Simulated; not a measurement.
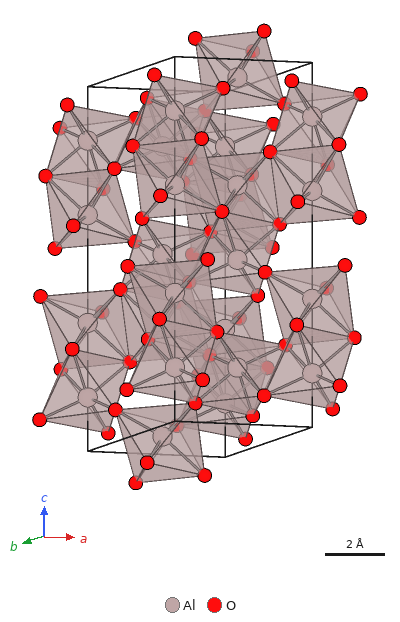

**Figure 1.** The structure (polyhedral view of the cell 3 times as large as that of the calculation, set on its symmetry axes, seen at an oblique angle; polyhedra are completed across the faces of the cell).

Field-gradient calculation of Al$_{2}$O$_{3}$

Al$_{2}$O$_{3}$ (R-3c, 10 atoms in the cell), computed with DFT, LDA, plane-wave PAW, default files, scalar-relativistic, frozen cores, no spin polarisation.

It belongs to a series of runs on one base structure; here: functional LDA at the relaxed positions. Figures and captions count atoms from 1; the log counts them from 0 in places.

## Log
```
Warning: [file] the record states the generating functional pbe (its physics header spells it `PBE`), which answers neither for hamiltonian.xc's functional nor for the lda family's, and the run keeps its frozen core as the file was made (hamiltonian.pseudopotentials.frozen_core says where one is remade) — results may be inconsistent (PPs are generated against a specific XC)
Warning: [file] the record states the generating functional pbe (its physics header spells it `PBE`), which answers neither for hamiltonian.xc's functional nor for the lda family's, and the run keeps its frozen core as the file was made (hamiltonian.pseudopotentials.frozen_core says where one is remade) — results may be inconsistent (PPs are generated against a specific XC)
Engine: dft, x86_64-unknown-linux-gnu
Pseudopotentials: kind: paw
Pseudopotential: Al, paw, valence charge 3, recommended cutoff 420 eV (normal), Al.paw
Pseudopotential: O, paw, valence charge 6, recommended cutoff 420 eV (normal), O.paw
Functional definition: SPW92
  exchange = slater_x
  correlation = pw_c
Crystal: 10 atoms, lattice volume = 85.018 Å³
Basis set: ecut = 420 eV, 1653 PW (Γ)
Bands: 34, of which v1, the nominal top of the filled ones, is band 24 counted from 1 (23 counted from 0)
Symmetry: 12 space group operations
Space group: R-3c (ITA 167), of the structure as read, at distance tolerance 4.4e-5 Å
k-points: 65 of 512
Non-local potential: Al, projectors of the file, l = 0: 2, l = 1: 2, l = 2: 1
Non-local potential: O, projectors of the file, l = 0: 2, l = 1: 2, l = 2: 1
PAW form: soft (Blöchl's): semilocal exchange-correlation on the pseudo side does not see the compensation charge
PAW frozen core: Al, as the file was generated: the input asks for it (`frozen_core: stored`)
PAW frozen core: O, as the file was generated: the input asks for it (`frozen_core: stored`)
PAW one-centre angular grid: Al, 110 points (default); XC on 64 Gauss nodes
PAW one-centre angular grid: O, 110 points (default); XC on 64 Gauss nodes
Initial density: superposition of atomic densities (neutral atoms: chi_scale 0, normalization atom), corrected by the library's trained network
Initial wavefunctions: pseudopotential atomic-orbital guess
Functional: x = slater, c = lda
SCF iter   1: F=—  HF=-5399.853236 eV  |F-HF|=—  |Δ(HF+E_count)|=         —  Δρ=1.79e-2  dr2=2.27e-1  ethr=1.77e-3  ⟨swp⟩=7.6  Hψ=11826  notcnv=0  defer=9
preconditioner: auto → Resta (q_TF=auto, 2.480 Å⁻¹)  ε∞=3.6  [insulator: Δε(μ)=6.034 eV  Ē_g=17.211 eV  σ=0.020 eV  W_gap=1.00  n_scr=20 (ndim 8)  ℏωp=27.9 eV  f_vac=0.000  D(μ)=0.00/eV (n_scr^D=0)  ε∞_Penn≈3.6]
SCF iter   2: F=—  HF=-5399.784325 eV  |F-HF|=—  |Δ(HF+E_count)|=   6.89e-2  Δρ=3.44e-3  dr2=4.18e-3  ethr=4.72e-4  ⟨swp⟩=2.5  Hψ=4313  notcnv=0  defer=255
SCF iter   3: F=—  HF=-5399.783268 eV  |F-HF|=—  |Δ(HF+E_count)|=   1.06e-3  Δρ=1.71e-3  dr2=1.36e-3  ethr=8.71e-6  ⟨swp⟩=2.0  Hψ=2708  notcnv=0  defer=255
SCF iter   4: F=—  HF=-5399.782815 eV  |F-HF|=—  |Δ(HF+E_count)|=   4.52e-4  Δρ=1.21e-4  dr2=8.51e-6  ethr=2.83e-6  ⟨swp⟩=2.0  Hψ=3147  notcnv=0  defer=255
SCF iter   5: F=—  HF=-5399.782813 eV  |F-HF|=—  |Δ(HF+E_count)|=   1.84e-6  Δρ=1.81e-5  dr2=2.14e-7  ethr=1.77e-8  ⟨swp⟩=2.0  Hψ=3287  notcnv=0  defer=255
SCF iter   6: F=-5399.782813 eV  HF=-5399.782813 eV  |F-HF|=6.05e-10  |Δ(HF+E_count)|=   5.42e-9  Δρ=2.45e-6  dr2=5.76e-9  ethr=2.08e-10  ⟨swp⟩=13.9  Hψ=15410  notcnv=0
SCF 1 converged in 6 iterations: F = -5399.782813 eV  dr2 = 5.76e-9
  greatest PAW one-centre occupation: 0.857 electrons in one spin orbital (limit 2), on the O atom at site 9 (counted from 0), in its partial waves of l = 0
```

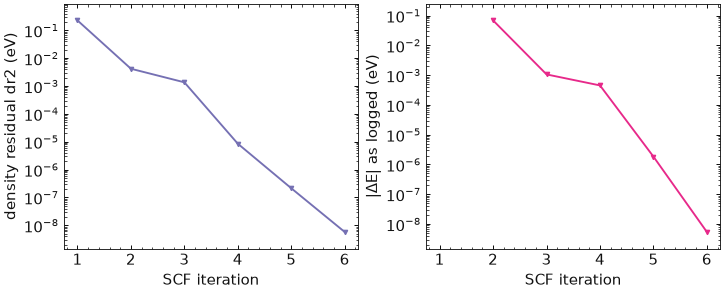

**Figure 2.** Convergence of the self-consistent field: density residual dr2 and size of the energy change against the SCF iteration. The residual falls at every step.

```
SCF converged after 6 iterations
Free energy (F): -5399.782813 eV
Harris-Foulkes:  -5399.782813 eV  (|F-HF|=6.05e-10)
Internal energy: -5399.782813 eV  (E = F + TS)
E sigma→0 (E₀):  -5399.782813 eV
Fermi energy:    10.513585 eV
--- Per-component energies (eV) ---
  E_band       = 53.013799
  E_kinetic    = 1175.709732
  E_local      = -1965.940185  (includes V_loc(G=0)·N_el)
  E_nonlocal   = 327.301887
  E_hartree    = 724.599988
  E_xc         = -603.898064
  E_vxc        = -691.811576  (∫ρ·V_xc dr)
  E_paw        = -2660.100717  (= ΣΔE_a)
  E_vpaw       = -241.462252  (= ΣTr[D̂ρ^β])
  E_aug_tail   = 0.015246  (compensation charges beyond the density's cutoff)
  E_ewald      = -2397.470701
  E_smearing   = -0.000000  (= −TS)
  E_closure    = -0.000000  (closes the sum)
  Σ components = -5399.782813   (vs F -5399.782813, Δ=0.00e0)
--- Forces (eV/Å), atoms counted from 1 ---
  atom   1  Al    -0.00000000     0.00000000    -0.02459601
  atom   2  Al    -0.00000000    -0.00000000     0.02459601
  atom   3  Al     0.00000000    -0.00000000     0.02459601
  atom   4  Al     0.00000000     0.00000000    -0.02459601
  atom   5  O     -0.09158122     0.00000000     0.00000000
  atom   6  O      0.04579061    -0.07931166    -0.00000000
  atom   7  O      0.04579061     0.07931166     0.00000000
  atom   8  O      0.09158122     0.00000000     0.00000000
  atom   9  O     -0.04579061     0.07931166     0.00000000
  atom  10  O     -0.04579061    -0.07931166    -0.00000000
  max |Σ_I F_I| component: 1.39e-17 eV/Å
--- Stress (GPa, compression-positive) ---
       -4.469195       0.000000      -0.000000
        0.000000      -4.469195       0.000000
        0.000000       0.000000      -4.716022
  P = ⅓ Tr σ = -4.5515 GPa (-45.515 kbar)
--- PAW observables at the nuclei: V_zz in 10²¹ V/m², potentials from the cell's mean, atoms counted from 1 ---
  atom   1  Al V_zz =    +0.596675   η = 0.0000   by run symmetry: allowed   C_q = +2.1151 MHz
            electrostatic potential = -1231.816296 V   contact ρ = none
  atom   2  Al V_zz =    +0.596675   η = 0.0000   by run symmetry: allowed   C_q = +2.1151 MHz
            electrostatic potential = -1231.816296 V   contact ρ = none
  atom   3  Al V_zz =    +0.596675   η = 0.0000   by run symmetry: allowed   C_q = +2.1151 MHz
            electrostatic potential = -1231.816296 V   contact ρ = none
  atom   4  Al V_zz =    +0.596675   η = 0.0000   by run symmetry: allowed   C_q = +2.1151 MHz
            electrostatic potential = -1231.816296 V   contact ρ = none
  atom   5  O  V_zz =    -3.847408   η = 0.5128   by run symmetry: allowed   C_q = +2.3797 MHz
            electrostatic potential = -624.931109 V   contact ρ = none
  atom   6  O  V_zz =    -3.847408   η = 0.5128   by run symmetry: allowed   C_q = +2.3797 MHz
            electrostatic potential = -624.931109 V   contact ρ = none
  atom   7  O  V_zz =    -3.847408   η = 0.5128   by run symmetry: allowed   C_q = +2.3797 MHz
            electrostatic potential = -624.931109 V   contact ρ = none
  atom   8  O  V_zz =    -3.847408   η = 0.5128   by run symmetry: allowed   C_q = +2.3797 MHz
            electrostatic potential = -624.931109 V   contact ρ = none
  atom   9  O  V_zz =    -3.847408   η = 0.5128   by run symmetry: allowed   C_q = +2.3797 MHz
            electrostatic potential = -624.931109 V   contact ρ = none
  atom  10  O  V_zz =    -3.847408   η = 0.5128   by run symmetry: allowed   C_q = +2.3797 MHz
            electrostatic potential = -624.931109 V   contact ρ = none
--- Band table (eV; the first three rows and the last of 65) ---
  k-point 0: bands = ["-11.5982", "-9.1810", "-8.8874", "-8.8874", "-8.5651", "-8.5651", "0.4352", "1.4470", "1.8055", "1.8055", "2.9374", "3.0099", "3.0099", "4.0292", "4.4213", "5.9628", "5.9628", "6.0942", "6.0942", "6.9073", "6.9073", "7.3679", "7.3679", "7.4044", "13.5827", "16.3956", "17.9607", "18.7760", "18.7760", "18.8592", "19.5481", "19.5481", "19.5642", "20.8029"]
  k-point 1: bands = ["-11.5150", "-9.2103", "-8.9527", "-8.9063", "-8.6066", "-8.5693", "0.5270", "1.2450", "1.6986", "2.2302", "2.4744", "2.9423", "3.6557", "4.3774", "4.6043", "5.6332", "5.9403", "6.0062", "6.1754", "6.7313", "6.7746", "7.1412", "7.3498", "7.3764", "13.9495", "16.6907", "17.6765", "18.5698", "18.6178", "18.7942", "19.4793", "19.7097", "20.0146", "20.3998"]
  k-point 2: bands = ["-11.2723", "-9.4516", "-8.9733", "-8.9392", "-8.7077", "-8.5988", "0.7109", "1.2457", "1.4295", "2.2614", "2.7534", "3.1791", "4.4493", "4.7067", "5.0318", "5.3239", "5.5565", "5.9531", "6.0098", "6.0789", "6.6351", "6.9557", "7.2554", "7.2929", "14.8147", "17.2933", "17.3765", "17.9708", "18.2223", "18.5449", "19.7354", "19.8450", "19.9561", "20.3738"]
  k-point 64: bands = ["-10.5728", "-10.5728", "-8.7477", "-8.7477", "-8.7477", "-8.7477", "1.7557", "1.7557", "2.9119", "2.9119", "2.9119", "2.9119", "3.3065", "3.3065", "5.1255", "5.1255", "5.3761", "5.3761", "5.3761", "5.3761", "7.0249", "7.0249", "7.0249", "7.0249", "15.9714", "15.9714", "18.2543", "18.2543", "19.6957", "19.6957", "19.9209", "19.9209", "19.9209", "19.9209"]
--- Löwdin populations: 10 sites ---
  site symbol       q [e]
     0     Al      1.7449
     1     Al      1.7449
     2     Al      1.7449
     3     Al      1.7449
     4      O      6.7718
     5      O      6.7718
     6      O      6.7718
     7      O      6.7718
     8      O      6.7718
     9      O      6.7718
  spilling = 0.008110 (of n_electrons = 48.000000)
```

## File rho_z.tsv
```
# z_ang	rho[e/angstrom^3]
# format = dft-planar-average/11
# lattice	2.380250000	1.374237978	4.331866667
# lattice	-2.380250000	1.374237978	4.331866667
# lattice	0.000000000	-2.748475956	4.331866667
# sites	10
# site	13	0.000000000	-0.000000000	4.575521967
# site	13	0.000000000	-0.000000000	1.922278033
# site	13	0.000000000	-0.000000000	8.420078033
# site	13	0.000000000	-0.000000000	11.073321967
# site	8	-0.921332896	1.374237978	7.580766667
# site	8	-0.729458552	-1.485016682	7.580766667
# site	8	1.650791448	0.110778704	7.580766667
# site	8	0.921332896	-1.374237978	5.414833333
# site	8	0.729458552	1.485016682	5.414833333
# site	8	-1.650791448	-0.110778704	5.414833333
0.000000	6.670505e-1
0.142506	6.555873e-1
0.285012	6.259186e-1
0.427519	5.883360e-1
0.570025	5.525765e-1
0.712531	5.258193e-1
0.855037	5.123067e-1
0.997543	5.112852e-1
1.140050	5.163116e-1
1.282556	5.192217e-1
1.425062	5.163116e-1
1.567568	5.112852e-1
1.710074	5.123067e-1
1.852581	5.258193e-1
1.995087	5.525765e-1
2.137593	5.883360e-1
2.280099	6.259186e-1
2.422605	6.555873e-1
2.565112	6.670505e-1
2.707618	6.555873e-1
2.850124	6.259186e-1
2.992630	5.883360e-1
3.135136	5.525765e-1
3.277643	5.258193e-1
3.420149	5.123067e-1
3.562655	5.112852e-1
3.705161	5.163116e-1
3.847667	5.192217e-1
3.990174	5.163116e-1
4.132680	5.112852e-1
4.275186	5.123067e-1
4.417692	5.258193e-1
4.560198	5.525765e-1
4.702704	5.883360e-1
4.845211	6.259186e-1
4.987717	6.555873e-1
```

## File v_z.tsv
```
# z_ang	v_es[eV]	v_tot[eV]
# format = dft-planar-average/11
# xc	lda
# density_cutoff_ev	1680
# datasets	Al=:simpson_from_first_knot:soft	O=:simpson_from_first_knot:soft
# lattice	2.380250000	1.374237978	4.331866667
# lattice	-2.380250000	1.374237978	4.331866667
# lattice	0.000000000	-2.748475956	4.331866667
# sites	10
# site	13	0.000000000	-0.000000000	4.575521967
# site	13	0.000000000	-0.000000000	1.922278033
# site	13	0.000000000	-0.000000000	8.420078033
# site	13	0.000000000	-0.000000000	11.073321967
# site	8	-0.921332896	1.374237978	7.580766667
# site	8	-0.729458552	-1.485016682	7.580766667
# site	8	1.650791448	0.110778704	7.580766667
# site	8	0.921332896	-1.374237978	5.414833333
# site	8	0.729458552	1.485016682	5.414833333
# site	8	-1.650791448	-0.110778704	5.414833333
0.000000	2.976220e0	-8.901209e0
0.142506	3.172758e0	-8.719637e0
0.285012	3.715251e0	-8.207447e0
0.427519	4.299982e0	-7.642299e0
0.570025	4.611725e0	-7.324818e0
0.712531	4.561146e0	-7.340670e0
0.855037	4.335592e0	-7.506696e0
0.997543	4.191077e0	-7.583833e0
1.140050	4.162141e0	-7.561444e0
1.282556	4.177996e0	-7.526854e0
1.425062	4.162141e0	-7.561444e0
1.567568	4.191077e0	-7.583833e0
1.710074	4.335592e0	-7.506696e0
1.852581	4.561146e0	-7.340670e0
1.995087	4.611725e0	-7.324818e0
2.137593	4.299982e0	-7.642299e0
2.280099	3.715251e0	-8.207447e0
2.422605	3.172758e0	-8.719637e0
2.565112	2.976220e0	-8.901209e0
2.707618	3.172758e0	-8.719637e0
2.850124	3.715251e0	-8.207447e0
2.992630	4.299982e0	-7.642299e0
3.135136	4.611725e0	-7.324818e0
3.277643	4.561146e0	-7.340670e0
3.420149	4.335592e0	-7.506696e0
3.562655	4.191077e0	-7.583833e0
3.705161	4.162141e0	-7.561444e0
3.847667	4.177996e0	-7.526854e0
3.990174	4.162141e0	-7.561444e0
4.132680	4.191077e0	-7.583833e0
4.275186	4.335592e0	-7.506696e0
4.417692	4.561146e0	-7.340670e0
4.560198	4.611725e0	-7.324818e0
4.702704	4.299982e0	-7.642299e0
4.845211	3.715251e0	-8.207447e0
4.987717	3.172758e0	-8.719637e0
```

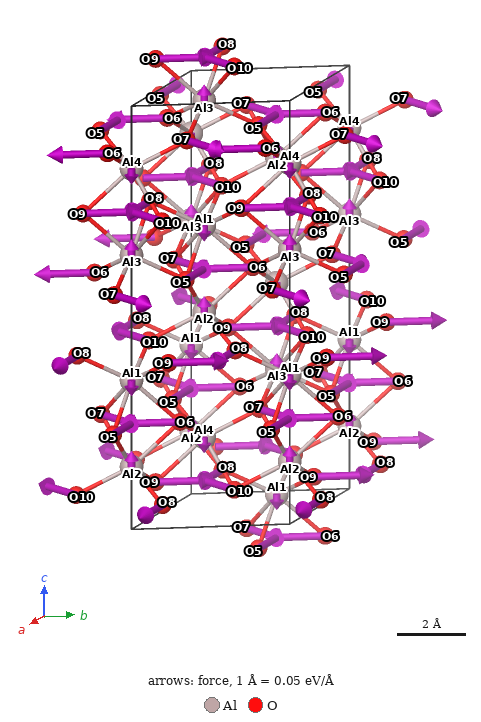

**Figure 3.** Forces on the atoms as pink arrows (ball-and-stick view of the cell 3 times as large as that of the calculation, set on its symmetry axes, seen slightly off an axis; bonded neighbours outside the cell are drawn too; atoms are numbered from 1 in the order of the input). The largest act on all 6 O atoms (0.09 eV/Å). The geometry is not a stationary point of this energy.

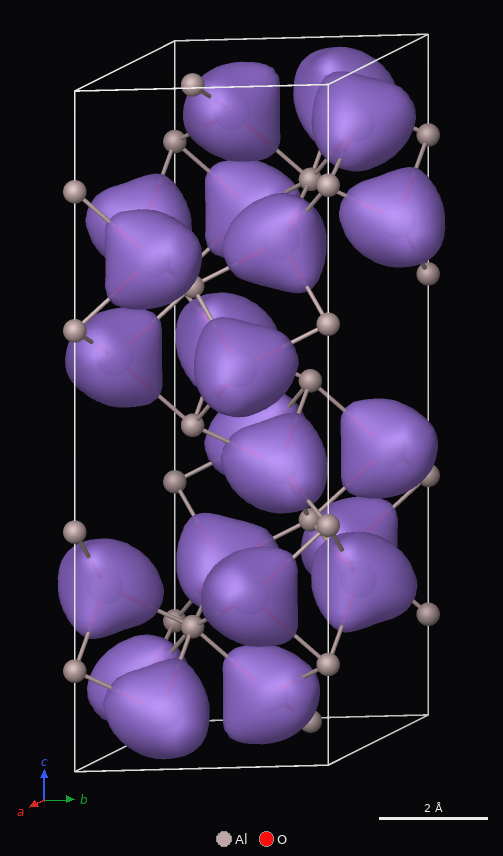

**Figure 4.** Isosurface of the ELF at 0.65 (purple), seen slightly off an axis. Only the valence region is drawn (cores and ρ < 0.01 e/Å³ removed). Sticks mark near contacts. The outline is the cell set on symmetry axes. Along the contacts the grid gives the following. Al–O (1.86 Å): the ELF is about 0.80 at the midpoint. Al–O (1.97 Å): the ELF is about 0.75 at the midpoint. Core electrons are frozen (PAW), so the fields are smoothed inside the atomic spheres.

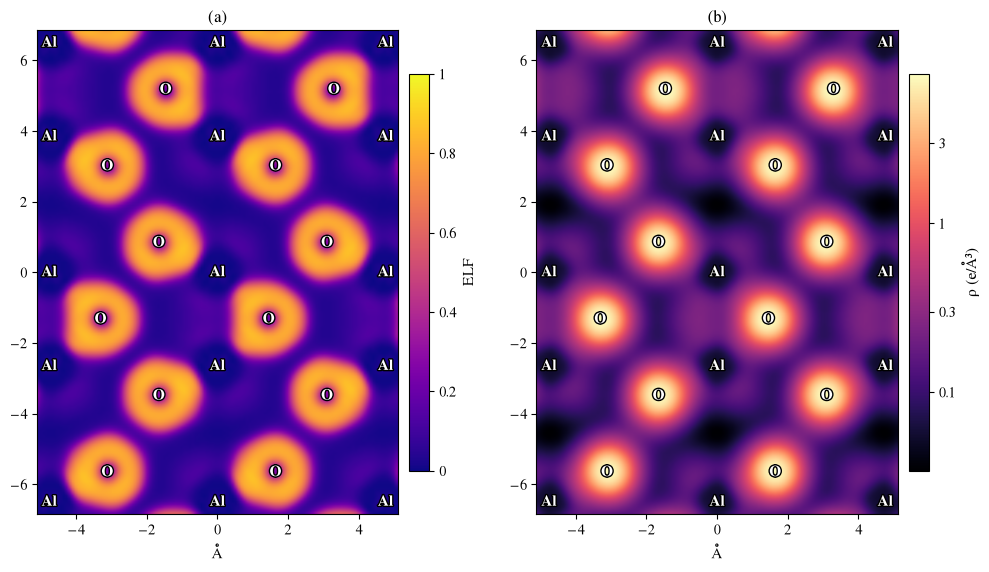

**Figure 5.** (a) ELF; (b) valence electron density on the (010) plane of the conventional cell. Atoms in the plane: Al and O. Al–O (1.86 Å): ρ is about 0.65 e/Å³ halfway; the ELF is about 0.80 at the midpoint. Al–O (1.97 Å): the density is about 0.51 e/Å³ at the midpoint; the ELF is about 0.75 at the midpoint. Away from the nuclei the density in this plane falls to 0.03 e/Å³ at its lowest.

This output came from the following input.

## Input
```yaml
crystal:
  lattice:
    - [2.38025, 1.3742379782, 4.3318666667]
    - [-2.38025, 1.3742379782, 4.3318666667]
    - [0.0, -2.7484759565, 4.3318666667]
  atoms:
    - { symbol: Al, position: [0.3520823946, 0.3520823946, 0.3520823946] }
    - { symbol: Al, position: [0.1479176054, 0.1479176054, 0.1479176054] }
    - { symbol: Al, position: [0.6479176054, 0.6479176054, 0.6479176054] }
    - { symbol: Al, position: [0.8520823946, 0.8520823946, 0.8520823946] }
    - { symbol: O, position: [0.5564629985, 0.9435370015, 0.25] }
    - { symbol: O, position: [0.25, 0.5564629985, 0.9435370015] }
    - { symbol: O, position: [0.9435370015, 0.25, 0.5564629985] }
    - { symbol: O, position: [0.4435370015, 0.0564629985, 0.75] }
    - { symbol: O, position: [0.75, 0.4435370015, 0.0564629985] }
    - { symbol: O, position: [0.0564629985, 0.75, 0.4435370015] }
kpoints:
  mp_grid: { grid: [8, 8, 8] }
scf:
  occupations: { method: fermi_dirac, width: 0.02 }
hamiltonian:
  xc: lda
  pseudopotentials: { kind: paw, frozen_core: stored }
output:
  forces: true
  stress: true
  populations: true
  efg: { quadrupole_moments_barn: { Al: 0.1466, O: -0.02558 } }
  write_density: true
  write_potential: true
  elf: true
  volumetric_format: npy
```

Run as:
```bash
dft run input.yaml --threads 4 --pin off --max-ram 8192MiB --backend cpu --events-out ev --progress --plain --runs-dir out
```

## Results in brief

```tsv
quantity	value
outcome	converged
space group (tolerance 0.01 Å)	R-3c (167)
electrons treated	48
free energy	−5399.7828 eV
Fermi energy	10.514 eV
gap on the k-point mesh	6.18 eV
pressure	−4.55 GPa
field gradient V_zz (10²¹ V/m²)	Al 0.60, Al 0.60, Al 0.60, Al 0.60, O −3.85, O −3.85, O −3.85, O −3.85 (the first 8 of 10 sites)
largest force (length of the vector), held atoms and coordinates included	0.092 eV/Å
hardware	4 threads of Intel Xeon (Granite Rapids), 64 GiB of memory available, shared host
wall time	2.2 s (CPU time 7.3 s)
peak memory	0.5 GiB
```

## Remarks

The program warns: the PAW datasets were made with another functional.
